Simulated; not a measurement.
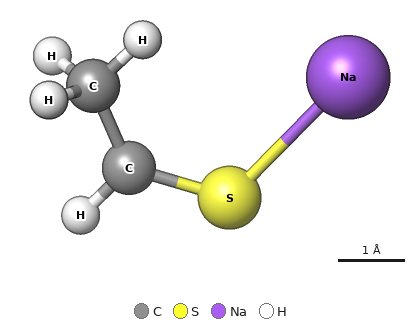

The input geometry (ball-and-stick view, seen at a tilt). Sticks mark near contacts.

C₂H₄NaS (charge +1): single-point calculation

C₂H₄NaS, charge +1, computed with RKS PBE-D4/def2-TZVPP.

The geometry is a minimum found at another level. The geometry comes from this level: PBE0-D4/def2-TZVP.

### The input
```yaml
crystal:
  periodic: [false, false, false]
  atoms:
    - {symbol: C, position_ang: [0.075862, 0.873069, -0.181663]}
    - {symbol: C, position_ang: [-0.085676, -0.169961, 0.841174]}
    - {symbol: S, position_ang: [-0.179660, -1.776740, 0.658461]}
    - {symbol: Na, position_ang: [-0.011956, -2.647493, -1.924115]}
    - {symbol: H, position_ang: [-0.759798, 1.579833, -0.109563]}
    - {symbol: H, position_ang: [0.140003, 0.483768, -1.196927]}
    - {symbol: H, position_ang: [0.972618, 1.462715, 0.044580]}
    - {symbol: H, position_ang: [-0.151394, 0.194808, 1.868053]}
basis:
  gaussian: {orbitals: def2-TZVPP}
total_charge: 1
hamiltonian: {xc: pbe, dispersion: d4}
```

Run on 2 threads of Arm Neoverse V1, 95 GiB of memory available, shared host.

Run as:
```bash
dft run in.yaml --threads 2 --pin off --events-out ev --progress --plain --max-ram 4352MiB
```

### The program's output
```
Functional definition: PBE
  name "PBE"
  cite "Perdew, Burke & Ernzerhof, Phys. Rev. Lett. 77, 3865 (1996) doi:10.1103/PhysRevLett.77.3865"
  parent pbe
  parameter kappa = 0.804
  parameter beta = 0.06672455060314922
  exchange = pbe_x(kappa = kappa, mu = beta*pi^2/3)
  correlation = pbe_c(beta = beta)
1157 factors; their error is unknown
mean field evaluation 1: about -17347.9590 eV, gradient 1.1e2 eV
mean field evaluation 2: about -17198.5769 eV, gradient 2.0e2 eV
mean field evaluation 4: about -17373.4908 eV, gradient 3.0e1 eV
mean field evaluation 8: about -17375.8321 eV, gradient 1.2e-1 eV
mean field evaluation 16: about -17375.8048 eV, gradient 4.3e-4 eV
mean field -17375.80475682 eV, -638.5490470697 hartree, gradient 6.3e-5 eV, S^2 0.000000; 0 other end points of the search recorded, 0 dependent functions left out
reference -17375.80482616 eV, -638.5490496178 hartree; 21, 21 occupied and 171, 171 virtual orbitals, 1157 factors
Total energy: -17375.94335149 eV, -638.5541403298 hartree
```

### Key numbers

```csv
quantity,value
outcome,converged
total energy,−17375.9434 eV
mean-field energy,−17375.8048 eV
dispersion energy,−0.1385 eV
SCF solution under orbital rotations,stable
wall time,3.1 s (CPU time 6 s)
peak memory,0.22 GiB
```
